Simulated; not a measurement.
## Run report: NiSi2, single-point calculation

- system: NiSi2 (3 atoms in the cell)
- method: DFT PBE, scalar-relativistic, plane waves, PAW, no spin polarisation

The structure derives from an entry of the Crystallography Open Database. It belongs to a series of runs on one base structure; here: band edges of the strained film's bulk. Figures and captions count atoms from 1; the log counts them from 0 in places.

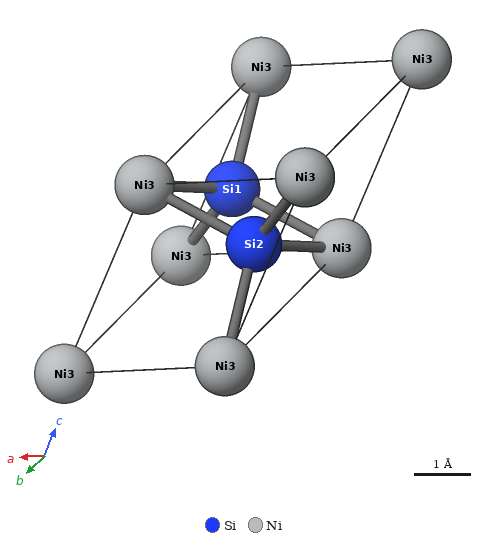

*The structure as given in the input (ball-and-stick view of the cell of the calculation, seen at an oblique angle; atoms are numbered from 1 in the order of the input).*

Near neighbours in the crystal (not all of them lie inside the picture): Si has 4 Ni at 2.36 Å; Ni has 8 Si at 2.36 Å.

Key numbers

```tsv
quantity	value
outcome	converged
space group (tolerance 0.01 Å)	I4/mmm (139)
electrons treated	26
free energy	−7112.4057 eV
Fermi energy	12.852 eV
gap on the k-point mesh	none (metallic)
pressure	−0.39 GPa
largest force (length of the vector)	0.011 eV/Å
hardware	4 threads of Intel Xeon @ 2.50GHz (Skylake/Cascade Lake), 189 GiB of memory available, shared host
wall time	14 s (CPU time 29 s)
peak memory	0.5 GiB
```

Notes

The program warns: the k-point mesh lowers the symmetry that the run can use. The run has no spin polarisation, so a magnetic state may lie lower.

The input
```yaml
crystal:
  lattice:
    - [3.8677060746, 0.0, 0.0]
    - [0.0, 3.8677060746, 0.0]
    - [-1.9338530373, -1.9338530373, 2.7097144041]
  atoms:
    - { symbol: Si, position: [0.75, 0.25, 0.5] }
    - { symbol: Si, position: [0.25, 0.75, 0.5] }
    - { symbol: Ni, position: [0.0, 0.0, 0.0] }
basis:
  ecutwfc: 420
kpoints:
  mp_grid: { grid: [9, 9, 13] }
hamiltonian:
  xc: pbe
scf:
  occupations: { method: gaussian, width: 0.1 }
output:
  forces: true
  stress: true
  eigenvalues: true
```

Run as:
```bash
dft run input.yaml --threads 4 --pin off --max-ram 10240MiB --backend cpu --events-out ev --progress --plain --runs-dir out
```

Log
```
Warning: crystal.symmetry: narrowed to the stabiliser of the k-point mesh — unitary ops 16 → 4; excluded 12 operations that carry a point of the 9×9×13 mesh (shift [0, 0, 0]) off the mesh (the run samples exactly the mesh kpoints.mp_grid names, as under crystal.symmetry.detect: false, and its converged state has the mesh's symmetry, not the crystal's; ε∞, the Born charges and the force constants of a linear response (`dielectric:` by the response, `phonons.method: dfpt`) are averaged over those of the crystal's operations that the state keeps within a tolerance, where `mesh_tensors`, `unaveraged_element` or `gamma_mean_max_change_ev_ang2` stands beside them; a row that `dielectric.field_direction` solves alone is averaged likewise, with nothing beside; a Γ-centred mesh of equal divisions is mapped onto itself by every operation and keeps the whole group, as does a half-shifted one under kpoints.further_shifts: images)
Engine: dft, x86_64-unknown-linux-gnu
Pseudopotentials: kind: paw
Pseudopotential: Si, paw, valence charge 4, recommended cutoff 420 eV (normal), Si.paw
Pseudopotential: Ni, paw, valence charge 18, recommended cutoff 420 eV (normal), Ni.paw
Functional definition: PBE
  parameter kappa = 0.804
  parameter beta = 0.06672455060314922
  exchange = pbe_x(kappa = kappa, mu = beta*pi^2/3)
  correlation = pbe_c(beta = beta)
Crystal: 3 atoms, lattice volume = 40.535 Å³
Basis set: ecut = 420 eV, 797 PW (Γ), exchange–correlation on 54×54×54 points (8 copies of the dense FFT grid, shifted against one another)
Bands: 17, of which v1, the nominal top of the filled ones, is band 13 counted from 1 (12 counted from 0)
Symmetry: 4 space group operations
k-points: 295 of 1053
Non-local potential: Si, projectors of the file, l = 0: 2, l = 1: 2, l = 2: 2
Non-local potential: Ni, projectors of the file, l = 0: 3, l = 1: 2, l = 2: 3, l = 3: 1
PAW form: soft (Blöchl's): semilocal exchange-correlation on the pseudo side does not see the compensation charge
PAW one-centre angular grid: Si, 110 points (default); XC on 64 Gauss nodes
PAW one-centre angular grid: Ni, 590 points (default); XC on 64 Gauss nodes
Initial density: superposition of atomic densities (neutral atoms: chi_scale 0, normalization atom), corrected by the library's trained network
Initial wavefunctions: pseudopotential atomic-orbital guess
Functional: x = pbe(κ = 0.804, μ = 0.2195149727645171), c = pbe(β = 0.06672455060314922)
SCF iter   1: F=—  HF=-7112.407912 eV  |F-HF|=—  |Δ(HF+E_count)|=         —  Δρ=9.49e-3  dr2=2.63e-2  ethr=1.77e-3  ⟨swp⟩=5.0  Hψ=25662  notcnv=0
preconditioner: auto → Kerker (q_TF=auto, 2.534 Å⁻¹)  [metal: Δε(μ)=0.030 eV  Ē_g=8.038 eV  σ=0.100 eV  W_gap=0.17  n_scr=14 (ndim 8)  ℏωp=24.7 eV  f_vac=0.000  D(μ)=0.89/eV (n_scr^D=0)]
SCF iter   2: F=—  HF=-7112.405984 eV  |F-HF|=—  |Δ(HF+E_count)|=   1.93e-3  Δρ=3.03e-3  dr2=3.44e-3  ethr=1.01e-4  ⟨swp⟩=1.5  Hψ=7544  notcnv=0
SCF iter   3: F=—  HF=-7112.405662 eV  |F-HF|=—  |Δ(HF+E_count)|=   3.22e-4  Δρ=7.44e-4  dr2=2.79e-4  ethr=1.32e-5  ⟨swp⟩=1.0  Hψ=5005  notcnv=0
SCF iter   4: F=—  HF=-7112.405670 eV  |F-HF|=—  |Δ(HF+E_count)|=   8.23e-6  Δρ=2.36e-4  dr2=2.19e-5  ethr=1.07e-6  ⟨swp⟩=2.8  Hψ=8030  notcnv=0
SCF iter   5: F=—  HF=-7112.405685 eV  |F-HF|=—  |Δ(HF+E_count)|=   1.47e-5  Δρ=6.79e-5  dr2=3.13e-6  ethr=8.42e-8  ⟨swp⟩=2.1  Hψ=6365  notcnv=0
SCF iter   6: F=—  HF=-7112.405687 eV  |F-HF|=—  |Δ(HF+E_count)|=   1.97e-6  Δρ=1.90e-5  dr2=2.42e-7  ethr=1.21e-8  ⟨swp⟩=2.2  Hψ=7515  notcnv=0
SCF iter   7: F=-7112.405687 eV  HF=-7112.405687 eV  |F-HF|=4.84e-8  |Δ(HF+E_count)|=   1.10e-7  Δρ=1.28e-5  dr2=6.81e-8  ethr=3.85e-10  ⟨swp⟩=5.7  Hψ=23135  notcnv=0
SCF 1 converged in 7 iterations: F = -7112.405687 eV  dr2 = 6.81e-8
  greatest PAW one-centre occupation: 1.000 electrons in one spin orbital (limit 2), on the Ni atom at site 2 (counted from 0), in its partial waves of l = 1
SCF converged after 7 iterations
Free energy (F): -7112.405687 eV
Harris-Foulkes:  -7112.405687 eV  (|F-HF|=4.84e-8)
Internal energy: -7112.401308 eV  (E = F + TS)
E sigma→0 (E₀):  -7112.403497 eV
Entropy (-TS):   -0.004379 eV (-1.460 meV/atom)
Fermi energy:    12.851513 eV
--- Per-component energies (eV) ---
  E_band       = -352.489191
  E_kinetic    = 368.971881
  E_local      = -4940.251052  (includes V_loc(G=0)·N_el)
  E_nonlocal   = 679.873786
  E_hartree    = 2135.409085
  E_xc         = -198.692138
  E_vxc        = -207.702709  (∫ρ·V_xc dr)
  E_paw        = -2651.601889  (= ΣΔE_a)
  E_vpaw       = -524.176268  (= ΣTr[D̂ρ^β])
  E_aug_tail   = 0.000514  (compensation charges beyond the density's cutoff)
  E_ewald      = -2506.111494
  E_smearing   = -0.004379  (= −TS)
  E_closure    = -0.000000  (closes the sum)
  Σ components = -7112.405687   (vs F -7112.405687, Δ=0.00e0)
--- Forces (eV/Å), atoms counted from 1 ---
  atom   1  Si    -0.00775752     0.00775752     0.00000000
  atom   2  Si     0.00775752    -0.00775752     0.00000000
  atom   3  Ni    -0.00000000    -0.00000000     0.00000000
  max |Σ_I F_I| component: 7.89e-31 eV/Å
--- Stress (GPa, compression-positive) ---
       -0.633379       0.026799       0.003061
        0.026799      -0.633379       0.003061
        0.003061       0.003061       0.081776
  P = ⅓ Tr σ = -0.3950 GPa (-3.950 kbar)
--- Band table (eV; the first three rows and the last of 295) ---
  k-point 0: bands = ["-91.6738", "-52.0723", "-52.0707", "-52.0646", "-0.7967", "7.7687", "7.8038", "7.8048", "9.4583", "9.4881", "12.3257", "14.4425", "14.5600", "14.5610", "15.0920", "15.0926", "15.1985"]
  k-point 1: bands = ["-91.6738", "-52.0723", "-52.0707", "-52.0647", "-0.6803", "7.5749", "7.8116", "7.8127", "9.4199", "9.4805", "12.3277", "13.4716", "13.4725", "14.7000", "14.8221", "16.3164", "16.3171"]
  k-point 2: bands = ["-91.6738", "-52.0723", "-52.0707", "-52.0648", "-0.3327", "7.1111", "7.8405", "7.8415", "9.1948", "9.5424", "12.3210", "12.3219", "12.3343", "13.2749", "15.5653", "15.8388", "17.5481"]
  k-point 294: bands = ["-91.6738", "-52.0725", "-52.0714", "-52.0649", "3.1272", "5.0458", "5.4339", "8.1150", "8.5017", "9.3432", "9.4054", "9.7612", "9.9293", "12.5980", "14.6109", "19.2480", "20.6567"]
```

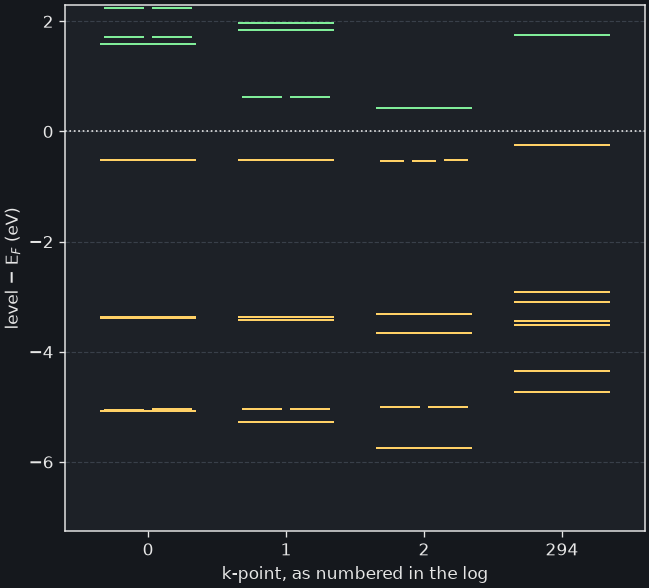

*Kohn–Sham levels near the Fermi level (dotted) at the few k-points that the log prints; levels within 0.02 eV of each other stand side by side.*

The system is metallic on the full mesh.
